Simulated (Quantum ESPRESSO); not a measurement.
# Which axis? Three views of SmCoSi

SmCoSi in the tetragonal space group P4/nmm, a = 3.865 Å and c = 6.913 Å. This is the relaxed structure, by LDA in Quantum ESPRESSO.

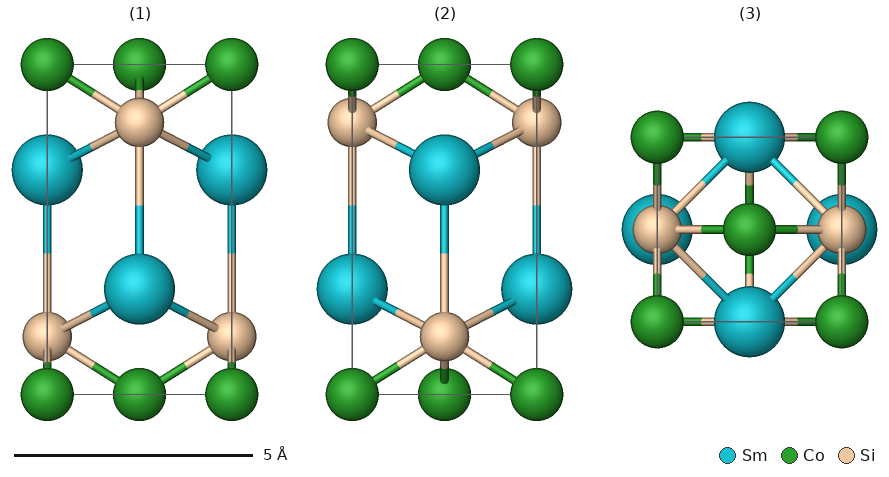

**Which panel looks down c?** Panel (3). Down c the outline of a tetragonal cell is a square, 3.86 Å on a side. The other two show rectangles of 3.86 by 6.91 Å.

Atoms that lie behind one another merge in such a view: the 18 balls drawn show at 12 places down a, 12 places down b and 9 places down c.

Whether SmCoSi takes this structure at room conditions isn't tested here.

Cost of the run (Quantum ESPRESSO's pw.x, cell relaxation, LDA, spin-polarised, SmCoSi, 6 atoms, k-mesh 6×6×4, cutoff 1306.1 eV): 29 min of wall time on 4 MPI ranks of Arm Neoverse V2, shared host.

[This study's Quantum ESPRESSO runs used version 7.5.]
